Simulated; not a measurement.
# Geometry relaxation, with input and output: CH9NSi2 (part 1 of 2)

CH9NSi2, computed with RKS PBE0-D4/def2-TZVP.

The geometry is a transition state displaced along its imaginary mode. The reaction was set up to form N2–H4 and to break Si1–N2 and Si1–H4 (atoms counted from 1 in the order of the input); sticks are drawn by distance alone. Figures and captions count atoms from 1; the log counts them from 0 in places.

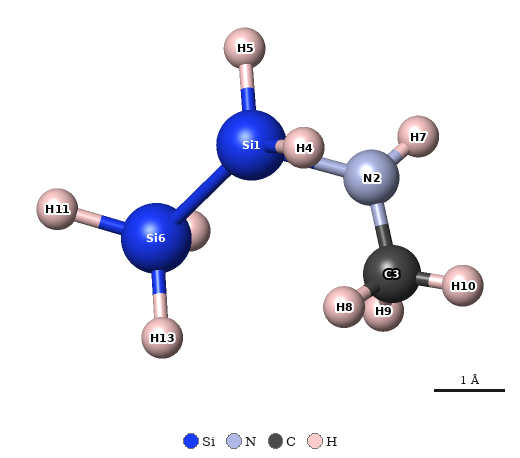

*The input geometry (ball-and-stick view, seen at a tilt; atoms are numbered from 1 in the order of the input).*

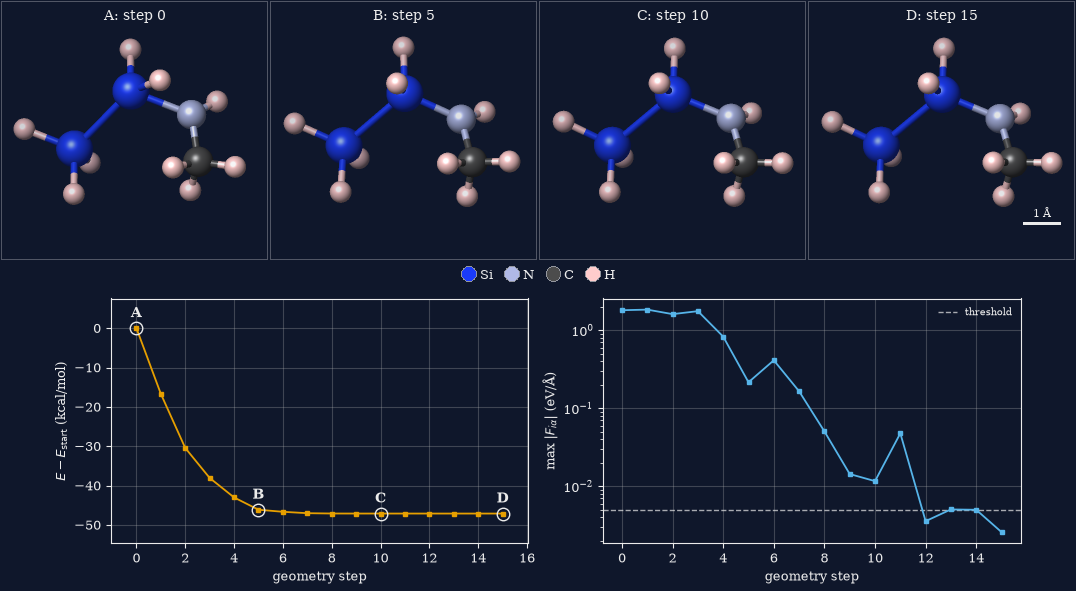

*Frames of the relaxation (ball-and-stick view, seen at a tilt) above the curves, on which the letters mark them (the first geometry is step 0 here and step 1 in the log).*

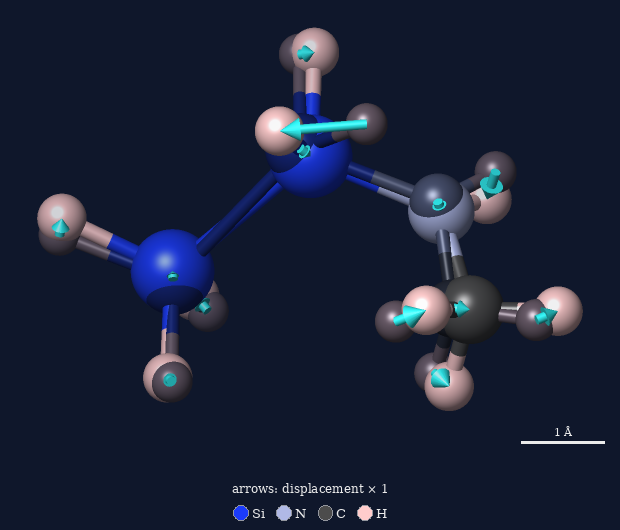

*Start (faint) and end (solid) with the displacements as teal arrows, at true length (ball-and-stick view, seen at a tilt). The two geometries are laid on each other by the best rigid fit.*

The atom that moves furthest after the best rigid fit is H4 (1.06 Å). Largest moves by element: H 1.06 Å, C 0.22 Å, Si 0.17 Å, N 0.16 Å. Distances before and after: Si1–N2 1.788 → 1.722 Å, Si1–Si6 2.400 → 2.355 Å, N2–C3 1.422 → 1.447 Å, Si1–H5 1.508 → 1.489 Å. Among the angles that change: N2–Si1–H4 64.5° → 108.4°, H4–Si1–Si6 142.5° → 107.5°, Si1–N2–C3 116.8° → 122.5°. Over 15 geometry steps the energy falls by 47.1 kcal/mol. Largest force component: 1.8 eV/Å at the start, 0.0026 eV/Å at the end. (Atoms are counted from 1 in the order of the input.)

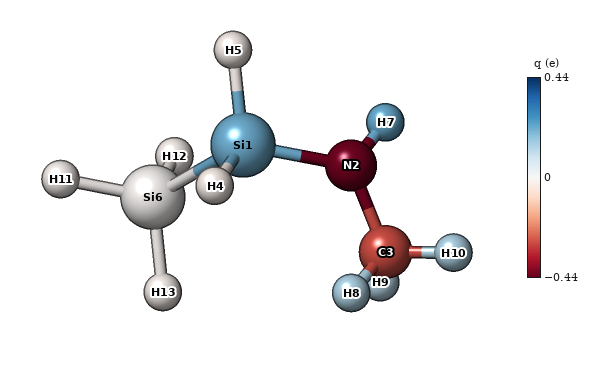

*Mulliken charges, as the colour of each atom (ball-and-stick view, seen at a tilt; atoms are numbered from 1 in the order of the input).*

By element: Si −0.01 to +0.21, N −0.42, C −0.28 and H −0.02 to +0.22 e.

The input and output of the run follow.

## Input
```yaml
crystal:
  periodic: [false, false, false]
  atoms:
    - {symbol: Si, position_ang: [-0.031294, -0.055585, 1.282063]}
    - {symbol: N, position_ang: [-0.542656, 1.274184, 0.202255]}
    - {symbol: C, position_ang: [0.214132, 1.460395, -0.987690]}
    - {symbol: H, position_ang: [0.625643, 1.268679, 1.532446]}
    - {symbol: H, position_ang: [-1.189447, -0.315743, 2.212098]}
    - {symbol: Si, position_ang: [0.232250, -2.112496, 0.074740]}
    - {symbol: H, position_ang: [-1.461246, 1.659801, 0.246855]}
    - {symbol: H, position_ang: [1.280405, 1.227067, -0.807254]}
    - {symbol: H, position_ang: [-0.124431, 0.785255, -1.785790]}
    - {symbol: H, position_ang: [0.167376, 2.491995, -1.346644]}
    - {symbol: H, position_ang: [0.590338, -3.243719, 0.965743]}
    - {symbol: H, position_ang: [-1.043793, -2.467936, -0.625591]}
    - {symbol: H, position_ang: [1.282824, -1.971997, -0.963332]}
basis:
  gaussian: {orbitals: def2-TZVP}
hamiltonian: {xc: pbe0, dispersion: d4}
relax: {f_tol: 0.005, max_steps: 200}
```

Launch command:
```bash
dft run in.yaml --threads 4 --pin off --events-out ev --progress --plain --max-ram 9574MiB
```

## The program's output
```
Functional definition: PBE0
  name "PBE0"
  cite "Adamo & Barone, J. Chem. Phys. 110, 6158 (1999) doi:10.1063/1.478522"
  cite "Perdew, Burke & Ernzerhof, Phys. Rev. Lett. 77, 3865 (1996) doi:10.1103/PhysRevLett.77.3865"
  parent pbe
  parameter a = 0.25
  parameter kappa = 0.804
  parameter beta = 0.06672455060314922
  exchange = (1 - a)*pbe_x(kappa = kappa, mu = beta*pi^2/3) + a*exact_x
  correlation = pbe_c(beta = beta)
1267 factors; their error is unknown
mean field evaluation 1: about -18410.1245 eV, gradient 6.3e1 eV
mean field evaluation 2: about -18368.8496 eV, gradient 1.3e2 eV
mean field evaluation 4: about -18418.5004 eV, gradient 8.6e0 eV
mean field evaluation 8: about -18418.7267 eV, gradient 3.3e-1 eV
mean field evaluation 16: about -18418.7268 eV, gradient 4.8e-5 eV
mean field -18418.72684595 eV, -676.8757269274 hartree, gradient 4.8e-5 eV, S^2 0.000000; 0 other end points of the search recorded, 0 dependent functions left out
the calculation of the forces begins
reference -18418.72688323 eV, -676.8757282972 hartree; 25, 25 occupied and 165, 165 virtual orbitals, 1267 factors
relax step   1: F+E_penalty+E_count = -18418.95942745 eV  Δ(F+E_penalty+E_count) = +0.000e0 eV  max|allowed force component| = 1.811e0 eV/Å  Δτ_max = 0.0000 Å  (28 SCF iters, accepted)
these checks for a lower state are left out or cut short: starts, cluster_reference, orbital_swaps, neighbouring_geometries, increment
1267 factors; their error is unknown
mean field -18419.44984432 eV, -676.9022966273 hartree, gradient 6.2e-5 eV, S^2 0.000000; 0 other end points of the search recorded, 0 dependent functions left out
[... from here on the field's lines of each further geometry are left out, up to the last ...]
relax step   2: F+E_penalty+E_count = -18419.68268103 eV  Δ(F+E_penalty+E_count) = -7.233e-1 eV  max|allowed force component| = 1.842e0 eV/Å  Δτ_max = 0.1975 Å  (31 SCF iters, accepted)
relax step   3: F+E_penalty+E_count = -18420.27962366 eV  Δ(F+E_penalty+E_count) = -5.969e-1 eV  max|allowed force component| = 1.613e0 eV/Å  Δτ_max = 0.1919 Å  (30 SCF iters, accepted)
relax step   4: F+E_penalty+E_count = -18420.60961015 eV  Δ(F+E_penalty+E_count) = -3.300e-1 eV  max|allowed force component| = 1.761e0 eV/Å  Δτ_max = 0.1916 Å  (30 SCF iters, accepted)
relax step   5: F+E_penalty+E_count = -18420.82451318 eV  Δ(F+E_penalty+E_count) = -2.149e-1 eV  max|allowed force component| = 8.298e-1 eV/Å  Δτ_max = 0.1999 Å  (30 SCF iters, accepted)
relax step   6: F+E_penalty+E_count = -18420.96008629 eV  Δ(F+E_penalty+E_count) = -1.356e-1 eV  max|allowed force component| = 2.159e-1 eV/Å  Δτ_max = 0.2000 Å  (30 SCF iters, accepted)
relax step   7: F+E_penalty+E_count = -18420.98275166 eV  Δ(F+E_penalty+E_count) = -2.267e-2 eV  max|allowed force component| = 4.131e-1 eV/Å  Δτ_max = 0.1745 Å  (29 SCF iters, accepted)
relax step   8: F+E_penalty+E_count = -18420.99811464 eV  Δ(F+E_penalty+E_count) = -1.536e-2 eV  max|allowed force component| = 1.654e-1 eV/Å  Δτ_max = 0.2000 Å  (28 SCF iters, accepted)
relax step   9: F+E_penalty+E_count = -18421.00166325 eV  Δ(F+E_penalty+E_count) = -3.549e-3 eV  max|allowed force component| = 5.062e-2 eV/Å  Δτ_max = 0.0382 Å  (30 SCF iters, accepted)
relax step  10: F+E_penalty+E_count = -18421.00203928 eV  Δ(F+E_penalty+E_count) = -3.760e-4 eV  max|allowed force component| = 1.439e-2 eV/Å  Δτ_max = 0.0184 Å  (31 SCF iters, accepted)
relax step  11: F+E_penalty+E_count = -18421.00208487 eV  Δ(F+E_penalty+E_count) = -4.558e-5 eV  max|allowed force component| = 1.167e-2 eV/Å  Δτ_max = 0.0176 Å  (31 SCF iters, accepted)
relax step  12: F+E_penalty+E_count = -18421.00209294 eV  Δ(F+E_penalty+E_count) = -8.069e-6 eV  max|allowed force component| = 4.784e-2 eV/Å  Δτ_max = 0.0085 Å  (32 SCF iters, accepted)
relax step  13: F+E_penalty+E_count = -18421.00216670 eV  Δ(F+E_penalty+E_count) = -7.376e-5 eV  max|allowed force component| = 3.579e-3 eV/Å  Δτ_max = 0.0075 Å  (31 SCF iters, accepted)
relax step  14: F+E_penalty+E_count = -18421.00217440 eV  Δ(F+E_penalty+E_count) = -7.701e-6 eV  max|allowed force component| = 5.061e-3 eV/Å  Δτ_max = 0.0055 Å  (23 SCF iters, accepted)
relax step  15: F+E_penalty+E_count = -18421.00217928 eV  Δ(F+E_penalty+E_count) = -4.883e-6 eV  max|allowed force component| = 5.008e-3 eV/Å  Δτ_max = 0.0065 Å  (32 SCF iters, accepted)
the calculation of the forces begins
reference -18420.77386875 eV, -676.9509536274 hartree; 25, 25 occupied and 165, 165 virtual orbitals, 1267 factors
relax step  16: F+E_penalty+E_count = -18421.00218080 eV  Δ(F+E_penalty+E_count) = -1.523e-6 eV  max|allowed force component| = 2.592e-3 eV/Å  Δτ_max = 0.0022 Å  (22 SCF iters, accepted)
1267 factors; their error is unknown
mean field evaluation 128: about -18420.7144 eV, gradient 1.7e-1 eV
mean field -18420.77383085 eV, -676.9509522347 hartree, gradient 1.2e-5 eV, S^2 0.000000; 1 other end points of the search recorded, 0 dependent functions left out
the calculation of the forces begins
reference -18420.77386875 eV, -676.9509536274 hartree; 25, 25 occupied and 165, 165 virtual orbitals, 1267 factors
Total energy: -18421.00221870 eV, -676.9593453335 hartree
Atom 0 at    -0.128582    -0.004666     1.148849 Å, force     0.000951    -0.002592     0.001054 eV/Å
Atom 1 at    -0.620727     1.241871     0.067965 Å, force    -0.001210     0.002044    -0.000088 eV/Å
Atom 2 at     0.192657     1.668544    -1.050733 Å, force     0.000906    -0.000367    -0.001330 eV/Å
Atom 3 at     1.171627     0.390254     1.763379 Å, force    -0.000293     0.000084    -0.000005 eV/Å
Atom 4 at    -1.172497    -0.105507     2.205350 Å, force     0.000129     0.000356    -0.000243 eV/Å
Atom 5 at     0.168835    -2.124385     0.167862 Å, force    -0.000192     0.000327    -0.000239 eV/Å
Atom 6 at    -1.610083     1.354410    -0.086824 Å, force     0.000762    -0.000302    -0.000403 eV/Å
Atom 7 at     1.246621     1.658395    -0.759916 Å, force    -0.000147    -0.000466     0.000390 eV/Å
Atom 8 at     0.092159     1.034431    -1.941747 Å, force    -0.000057    -0.000179     0.000783 eV/Å
Atom 9 at    -0.049438     2.695741    -1.337036 Å, force    -0.000736     0.000599    -0.000014 eV/Å
Atom 10 at     0.640585    -3.121960     1.169706 Å, force    -0.000107     0.000673    -0.000556 eV/Å
Atom 11 at    -1.108051    -2.621980    -0.418282 Å, force     0.000567    -0.000109     0.000182 eV/Å
Atom 12 at     1.176994    -2.065247    -0.928673 Å, force    -0.000573    -0.000069     0.000469 eV/Å
Dipole moment:    -0.125001     0.189389    -0.180226 e Å
```

## Trajectory as extended XYZ (Å, eV, eV/Å), 16 frames, from step=1 to step=16
```
13
Properties=species:S:1:pos:R:3:forces:R:3 step=1 energy=-18418.95943
Si   -0.0313   -0.0556    1.2821   -0.9116   0.9110  -0.4953
N    -0.5427    1.2742    0.2023   -0.9891  -0.4670  -0.2925
C     0.2141    1.4604   -0.9877   -0.0030  -0.0272  -0.3933
H     0.6256    1.2687    1.5324    1.8108  -1.1024   1.6029
H    -1.1894   -0.3157    2.2121    0.2969   0.1004   0.0030
Si    0.2323   -2.1125    0.0747    0.1759   0.2616   0.1251
H    -1.4612    1.6598    0.2469   -0.5157   0.0432  -0.4614
H     1.2804    1.2271   -0.8073   -0.2109   0.0587   0.0780
H    -0.1244    0.7853   -1.7858    0.1863   0.0993  -0.2737
H     0.1674    2.4920   -1.3466   -0.0069   0.0065  -0.0622
H     0.5903   -3.2437    0.9657    0.0399  -0.0332   0.0658
H    -1.0438   -2.4679   -0.6256    0.0552   0.1801   0.1526
H     1.2828   -1.9720   -0.9633    0.0723  -0.0310  -0.0488
13
Properties=species:S:1:pos:R:3:forces:R:3 step=2 energy=-18419.68268
Si   -0.0741   -0.0336    1.2642   -0.6301   1.8424  -0.7708
N    -0.5909    1.2714    0.1699   -0.7058  -0.8312   0.0979
C     0.1982    1.4629   -1.0049   -0.0105  -0.0623  -0.2521
H     0.7610    1.1728    1.6397    1.2947  -1.6069   1.2348
H    -1.1872   -0.3022    2.2273    0.1780   0.0722   0.0875
Si    0.2462   -2.0948    0.0847    0.1487   0.1845   0.1054
H    -1.5127    1.6566    0.1955   -0.3472  -0.0491  -0.4465
H     1.2590    1.2324   -0.7953   -0.2081   0.0790   0.0607
H    -0.1093    0.7937   -1.8199    0.1391   0.1144  -0.2554
H     0.1641    2.4967   -1.3570   -0.0235   0.0311  -0.0699
H     0.5932   -3.2390    0.9689    0.0402   0.0334   0.0575
H    -1.0366   -2.4435   -0.6074    0.0643   0.1884   0.1563
H     1.2892   -1.9736   -0.9656    0.0601   0.0044  -0.0055
13
Properties=species:S:1:pos:R:3:forces:R:3 step=3 energy=-18420.27962
Si   -0.1202    0.0180    1.2321    0.1547   1.2702  -0.1583
N    -0.6395    1.2602    0.1393    0.0095  -0.7482  -0.0400
C     0.1843    1.4625   -1.0182    0.0023   0.0199  -0.2319
H     0.8818    1.0619    1.7394    0.5318  -1.6127   0.6170
H    -1.1775   -0.2920    2.2355    0.0283   0.1310   0.0726
Si    0.2557   -2.0727    0.0971    0.0401   0.2433   0.0784
H    -1.5490    1.6493    0.1537   -0.7208   0.1888  -0.3836
H     1.2411    1.2374   -0.7868   -0.2519   0.0670   0.0809
H    -0.0977    0.8016   -1.8481    0.0883   0.1100  -0.1968
H     0.1599    2.4991   -1.3626   -0.0482   0.0289  -0.0517
H     0.5964   -3.2295    0.9733    0.0364   0.1229   0.0694
H    -1.0288   -2.4252   -0.5920    0.0756   0.1598   0.1306
H     1.2937   -1.9707   -0.9627    0.0540   0.0192   0.0134
```

Cost: the PBE0-D4/def2-TZVP run behind this (13 atoms in its input) needed 89 s on 4 threads of Intel Xeon at 2.5 GHz. The host was shared, so the time is rough. The program was a development build.
